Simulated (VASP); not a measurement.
# CuI (Marshite): cell size against the level of theory

Aim: relax CuI (Marshite) at several levels and hold each cell against experiment. The levels: LDA, PBE, r2SCAN, PBE + D3(BJ), r2SCAN + rVV10, optB88-vdW, AM05 and PBE + TS. LASPH is on for some levels and off for others; the table marks which. The start is a cell from a database of measured crystal structures.

Calculated with VASP 6.6.1; LDA; plane waves and PAW (Cu, I), in the first sound run; inputs show where later runs differ.

The experiments to compare with:

For CuI, zinc blende (gamma) (solution-grown single crystal, (111) facets), “Determination of acoustic phonon anharmonicities via second-order Raman scattering in CuI” (2023, arxiv:2305.18931) gives, by X-ray diffraction: lattice constant a (cubic lattice constant) 6.053 ± 0.003 Å [measurement temperature not stated, presumably room temperature].

The database entry behind the starting cell differs from later determinations by our own check (about 0.15 % long (mineral sample)), so it need not match the best structure at ambient conditions.

### 1. Starting point

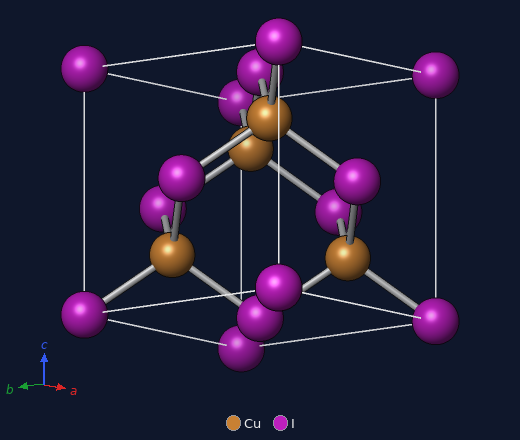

The starting structure, seen from a free direction (copper orange, iodine pink). This picture shows the conventional cell, with its axes. Bonds to atoms that aren't drawn are left out. Some periodic images of atoms are drawn too.

### 2. Relaxation with LDA

The start need not lie at this functional's minimum. ISIF = 3 frees volume, shape and positions, and EDIFFG sets the threshold on forces and stress at which the search stops. LDA, the lowest rung, knows the local density alone.

Contents of INCAR:

```
SYSTEM = CuI
PREC = Accurate
ENCUT = 520
EDIFF = 1E-06
NELM = 100
ISMEAR = -1
SIGMA = 0.05
LREAL = .FALSE.
ALGO = Normal
GGA = CA
NBANDS = 15
LORBIT = 11
LWAVE = .FALSE.
LCHARG = .FALSE.
KPAR = 2
IBRION = 2
NSW = 60
ISIF = 3
EDIFFG = -0.01
```

Contents of POSCAR:

```
CuI
1.0
    0.0000000000      3.0315000000      3.0315000000
    3.0315000000      0.0000000000      3.0315000000
    3.0315000000      3.0315000000      0.0000000000
Cu I
1 1
Direct
    0.2500000000      0.2500000000      0.2500000000
    0.0000000000      0.0000000000      0.0000000000
```

Contents of KPOINTS:

```
Automatic mesh
0
Gamma
8 8 8
0 0 0
```

PAW data sets: Cu and I (PBE family, release 64).

The run is started by

```bash
$ mpirun -np 2 vasp_std
```

Numbers of over 12 decimals in the logs are rounded to 6 here.

Log:

```text
[banner, memory and clock lines left out]
running    2 mpi-ranks, on    1 nodes
 distrk:  each k-point on    1 cores,    2 groups
 distr:  one band on    1 cores,    1 groups

 POSCAR found type information on POSCAR CuI
 POSCAR found :  2 types and       2 ions
|                                                                             |
|               ----> ADVICE to this user running VASP <----                  |
|                                                                             |
|     You enforced a specific xc type in the INCAR file but a different       |
|     [... a line on the potential file left out ...]
|     I HOPE YOU KNOW WHAT YOU ARE DOING!                                     |
|                                                                             |

 LDA part: xc-table for (Slater(with rela. corr.)+CA(PZ))
 , standard interpolation
 POSCAR, INCAR and KPOINTS ok, starting setup
 FFT: planning ... GRIDC
 FFT: planning ... GRID_SOFT
 FFT: planning ... GRID
 WAVECAR not read
 entering main loop
       N       E                     dE             d eps       ncg     rms          rms(c)
DAV:   1     0.934730624414E+02    0.93473E+02   -0.74778E+03   870   0.127E+03
DAV:   2    -0.141876601106E+01   -0.94892E+02   -0.86263E+02   905   0.236E+02
DAV:   3    -0.712569382364E+01   -0.57069E+01   -0.56222E+01  1185   0.629E+01
DAV:   4    -0.728511655872E+01   -0.15942E+00   -0.15936E+00   968   0.999E+00
DAV:   5    -0.729391604293E+01   -0.87995E-02   -0.87992E-02  1363   0.267E+00    0.600E+00
DAV:   6    -0.719480232842E+01    0.99114E-01   -0.47095E+00   877   0.592E+01    0.381E+00
DAV:   7    -0.695218782862E+01    0.24261E+00   -0.10314E+00   968   0.362E+01    0.149E+00
DAV:   8    -0.695268003704E+01   -0.49221E-03   -0.74234E-02  1326   0.525E+00    0.634E-01
DAV:   9    -0.694836259420E+01    0.43174E-02   -0.14404E-02  1135   0.334E+00    0.289E-01
DAV:  10    -0.694839735139E+01   -0.34757E-04   -0.57998E-04  1115   0.171E-01    0.251E-01
DAV:  11    -0.694816307125E+01    0.23428E-03   -0.30976E-04  1160   0.588E-01    0.938E-02
DAV:  12    -0.694811487316E+01    0.48198E-04   -0.30762E-04  1243   0.479E-01    0.385E-02
DAV:  13    -0.694811871750E+01   -0.38443E-05   -0.41732E-05   961   0.409E-02    0.307E-02
DAV:  14    -0.694811893329E+01   -0.21579E-06   -0.15919E-06   792   0.232E-02
   1 F= -.69481189E+01 E0= -.69481187E+01  d E =-.694812E+01
 curvature:   0.00 expect dE= 0.000E+00 dE for cont linesearch  0.000E+00
 trial: gam= 0.00000 g(F)=  0.451E-45 g(S)=  0.136E+00 ort = 0.000E+00 (trialstep = 0.100E+01)
 search vector abs. value=  0.136E+00
 bond charge predicted
       N       E                     dE             d eps       ncg     rms          rms(c)
DAV:   1    -0.105372504210E+02   -0.35891E+01   -0.40972E+01   870   0.144E+02    0.180E+01
DAV:   2    -0.111053243251E+02   -0.56807E+00   -0.55977E+01   870   0.211E+02    0.104E+01
DAV:   3    -0.718225991851E+01    0.39231E+01   -0.11668E+01  1066   0.102E+02    0.287E+00
DAV:   4    -0.706892811066E+01    0.11333E+00   -0.22229E+00  1217   0.449E+01    0.230E+00
DAV:   5    -0.702886789084E+01    0.40060E-01   -0.65859E-01  1082   0.213E+01    0.132E+00
DAV:   6    -0.702549224613E+01    0.33756E-02   -0.18847E-02  1339   0.233E+00    0.108E+00
DAV:   7    -0.702211284746E+01    0.33794E-02   -0.43854E-02  1073   0.627E+00    0.341E-01
DAV:   8    -0.702029436984E+01    0.18185E-02   -0.61538E-03  1073   0.272E+00    0.946E-02
DAV:   9    -0.702032669186E+01   -0.32322E-04   -0.32785E-04  1010   0.126E-01    0.675E-02
DAV:  10    -0.702033412354E+01   -0.74317E-05   -0.97284E-06  1382   0.418E-02    0.656E-02
DAV:  11    -0.702030769800E+01    0.26426E-04   -0.10899E-04  1095   0.374E-01    0.288E-02
DAV:  12    -0.702030811993E+01   -0.42194E-06   -0.14645E-05  1238   0.814E-02    0.183E-02
DAV:  13    -0.702030794719E+01    0.17275E-06   -0.29260E-07   512   0.522E-03
   2 F= -.70203079E+01 E0= -.70203079E+01  d E =-.721890E-01
 trial-energy change:   -0.072189  1 .order   -0.062053   -0.135800    0.011694
 step:   0.9429(harm=  0.9207)  dis= 0.00000  next Energy=    -7.020640 (dE=-0.725E-01)
 bond charge predicted
       N       E                     dE             d eps       ncg     rms          rms(c)
DAV:   1    -0.703011485972E+01   -0.98067E-02   -0.14037E-01   877   0.911E+00    0.753E-01
DAV:   2    -0.702446777387E+01    0.56471E-02   -0.77870E-02   884   0.925E+00    0.319E-01
DAV:   3    -0.702098243713E+01    0.34853E-02   -0.15891E-02   877   0.432E+00    0.138E-01
DAV:   4    -0.702064819983E+01    0.33424E-03   -0.10077E-03  1224   0.379E-01    0.483E-02
DAV:   5    -0.702063412853E+01    0.14071E-04   -0.23321E-05  1287   0.884E-02    0.412E-02
DAV:   6    -0.702062155416E+01    0.12574E-04   -0.84357E-06  1396   0.699E-02    0.603E-03
DAV:   7    -0.702062146418E+01    0.89983E-07   -0.17838E-06   698   0.283E-02
   3 F= -.70206215E+01 E0= -.70206214E+01  d E =-.725025E-01
 curvature:  -0.42 expect dE=-0.132E-06 dE for cont linesearch -0.132E-06
 trial: gam= 0.00000 g(F)=  0.161E-46 g(S)=  0.310E-06 ort =-0.205E-03 (trialstep = 0.989E+00)
 search vector abs. value=  0.310E-06
 reached required accuracy - stopping structural energy minimisation
```

Run time: 13 s. Hardware: 2 MPI ranks of Intel Xeon Platinum 8488C (Sapphire Rapids), shared host; peak memory 0.34 GiB.

Lines that name or quote the potential files are left out of all logs, and their timing lines are given in words.

OUTCAR, selected parts (step 2):

```text
ion  position               nearest neighbor table
   1  0.250  0.250  0.250-   2 2.63   2 2.63   2 2.63   2 2.63
   2  0.000  0.000  0.000-   1 2.63   1 2.63   1 2.63   1 2.63

  LATTYP: Found a face centered cubic cell.
 ALAT       =     6.0630000000

 Subroutine GETGRP returns: Found 24 space group operations
 (whereof 24 operations were pure point group operations)

The static configuration has the point symmetry T_d .

 Found     29 irreducible k-points:

   k-points           NKPTS =     29   k-points in BZ     NKDIM =     29   number of bands    NBANDS=     15

   dimension x,y,z NGX =    32 NGY =   32 NGZ =   32
   dimension x,y,z NGXF=    64 NGYF=   64 NGZF=   64

   ENCUT  =  520.0 eV  38.22 Ry    6.18 a.u.   7.97  7.97  7.97*2*pi/ulx,y,z

   NELECT =      18.0000    total number of electrons

 k-points in reciprocal lattice and weights: Automatic mesh
   0.00000000  0.00000000  0.00000000       0.002
   0.12500000  0.00000000  0.00000000       0.016
   0.25000000  0.00000000  0.00000000       0.016
   0.37500000  0.00000000  0.00000000       0.016
   0.50000000  0.00000000  0.00000000       0.008
   0.12500000  0.12500000  0.00000000       0.012
   0.25000000  0.12500000  0.00000000       0.047
   0.37500000  0.12500000  0.00000000       0.047
   0.50000000  0.12500000  0.00000000       0.047
[...]
-0.37500000  0.50000000  0.12500000       0.023
  -0.25000000  0.50000000  0.25000000       0.012

 average (electrostatic) potential at core
       1 -64.8900       2 -91.4184

 E-fermi :   5.8314

 k-point     1 :       0.0000    0.0000    0.0000
  band No.  band energies     occupation
    ...
      5       2.8154      2.00000
      6       2.8154      2.00000
      7       5.1674      2.00000
      8       5.1674      2.00000
      9       5.1674      2.00000
     10       6.4263      0.00001
     11       9.9058      0.00000
     12       9.9058      0.00000
     13       9.9058      0.00000
     14      13.2769      0.00000
    ...

 k-point     2 :       0.1250    0.0000    0.0000
  band No.  band energies     occupation
    ...
      5       2.8076      2.00000
      6       2.8076      2.00000
      7       4.3882      2.00000
      8       5.0183      2.00000
      9       5.0183      2.00000
     10       7.1666      0.00000
     11       9.8614      0.00000
     12      10.1556      0.00000
     13      10.1556      0.00000
     14      14.0688      0.00000
    ...

 k-point     3 :       0.2500    0.0000    0.0000
  band No.  band energies     occupation
    ...
      5       2.8030      2.00000
      6       2.8030      2.00000
      7       3.5434      2.00000
      8       4.6966      2.00000
      9       4.6966      2.00000
     10       7.4986      0.00000
     11      10.5249      0.00000
     12      10.5249      0.00000
     13      10.7723      0.00000
     14      13.9528      0.00000
    ...

  Total        0.0020707      0.0020707      0.0020707      0.0000000      0.0000000     -0.0000000
  in kB        0.0654741      0.0654741      0.0654741      0.0000000      0.0000000     -0.0000000
  external PRESSURE =       0.0654741 kB  Pullay stress =       0.0000000 kB

  energy-cutoff  :      520.00
  volume of cell :       50.67
      direct lattice vectors                 reciprocal lattice vectors
    -0.000000000  2.937046420  2.937046420    -0.170239053  0.170239053  0.170239053
     2.937046420 -0.000000000  2.937046420     0.170239053 -0.170239053  0.170239053
     2.937046420  2.937046420  0.000000000     0.170239053  0.170239053 -0.170239053

 POSITION                                       TOTAL-FORCE (eV/Angst)
 -----------------------------------------------------------------------------------
      1.46852      1.46852      1.46852         0.000000     -0.000000      0.000000
      0.00000      0.00000      0.00000        -0.000000      0.000000     -0.000000
 -----------------------------------------------------------------------------------
    total drift:                               -0.000000     -0.000000      0.000000

  FREE ENERGIE OF THE ION-ELECTRON SYSTEM (eV)
  ---------------------------------------------------
  free  energy   TOTEN  =        -7.0206214642 eV

  energy  without entropy=       -7.0206214269  energy(sigma->0) =       -7.02062145

 reached required accuracy - stopping structural energy minimisation

 total charge
# of ion       s       p       d       tot
------------------------------------------
    1        0.373   0.331   9.330  10.034
    2        1.493   2.758   0.068   4.319
--------------------------------------------------
tot          1.866   3.089   9.399  14.353

[... 3 further parts left out ...]
```

CONTCAR:

```
CuI
   1.00000000000000
    -0.0000000000000000    2.9370464199351534    2.9370464199351534
     2.9370464199351534   -0.0000000000000000    2.9370464199351534
     2.9370464199351534    2.9370464199351534    0.0000000000000000
  Cu              I
     1     1
Direct
     0.2500000000000000    0.2500000000000000    0.2500000000000000
     0.0000000000000000    0.0000000000000000    0.0000000000000000
```

The gap is read on the k-mesh alone, so it is an upper bound where the band edges lie off the mesh. The PAW data sets were made with PBE, though LDA sets exist; this is a small mismatch. After so large a change of volume the plane waves of the start cell no longer fit, so the final stress carries a basis-set error. The run keeps the 24 symmetry operations of its start, so it cannot find a distortion of lower symmetry.

Relaxation path:

| step | energy less that of the first step (eV) | largest force (eV/Å) | pressure (GPa) | volume (Å³) |
| --- | --- | --- | --- | --- |
| 1 | 0.0000 | 0.0000 | -3.94 | 55.72 |
| 2 | -0.0722 | 0.0000 | 0.38 | 50.38 |
| 3 | -0.0725 | 0.0000 | 0.01 | 50.67 |

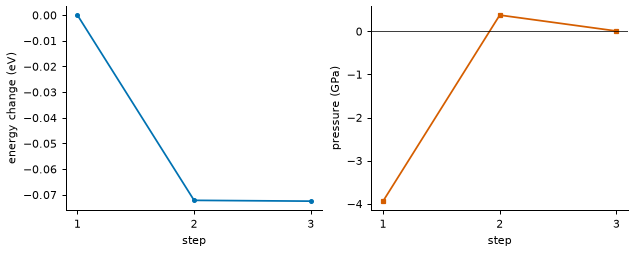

Energy and pressure along the relaxation.

| conventional cell, symmetrised | before | after | change |
| --- | --- | --- | --- |
| a (Å) | 6.063 | 5.874 | -3.1 % |
| b (Å) | 6.063 | 5.874 | -3.1 % |
| c (Å) | 6.063 | 5.874 | -3.1 % |
| volume (Å³/atom) | 27.86 | 25.34 | -9.1 % |

Final coordinates:

```xyz
2
Lattice="0.0000 2.9370 2.9370 2.9370 0.0000 2.9370 2.9370 2.9370 0.0000" Properties=species:S:1:pos:R:3 pbc="T T T"
Cu    1.4685    1.4685    1.4685
I     0.0000    0.0000    0.0000
```

Numbers from this step:

```yaml
electrons: 18
bands: 15
irreducible_k_points: 29
symmetry_operations: 24
free_energy_toten: -7.021 eV
fermi_energy: 5.831 eV
pressure: 0.006547 GPa
metallic: no
valence_top_at_k: 0, 0, 0
conduction_bottom_at_k: 0, 0, 0
least_direct_gap_at_k: 0, 0, 0
scf_cycles_over_all_ionic_steps: 34
gap_on_the_k_mesh: 1.259 eV
least_direct_gap_on_the_k_mesh: 1.259 eV
```

It ends with forces that vanish by symmetry and a pressure of 0.01 GPa. The volume lies -9.1 % from that of the database's start, which holds the thermal and zero-point expansion of its experiment. LDA is known to overbind. The conventional cell has a = 5.874 Å.

(Continued in part 2 of 3.)

[Lines on the potential files, build, host, timing and source positions are cut from VASP's logs without a mark.]

[Logs are printed without paths, hosts, clocks, repeated set-up lines and the standing remarks that a program may print on its own settings, such as how far it seeks lower states.]

[Hosts, paths, dates, database ids (printed as entryN), source tags and the programs' standing remarks are cut or masked in the printed files.]

[A measured line is paired with the nearest computed mode of its activity, which favours agreement.]

[In band tables of VASP the shares of atoms and orbitals are scaled to a sum of 1 inside the atoms' spheres.]
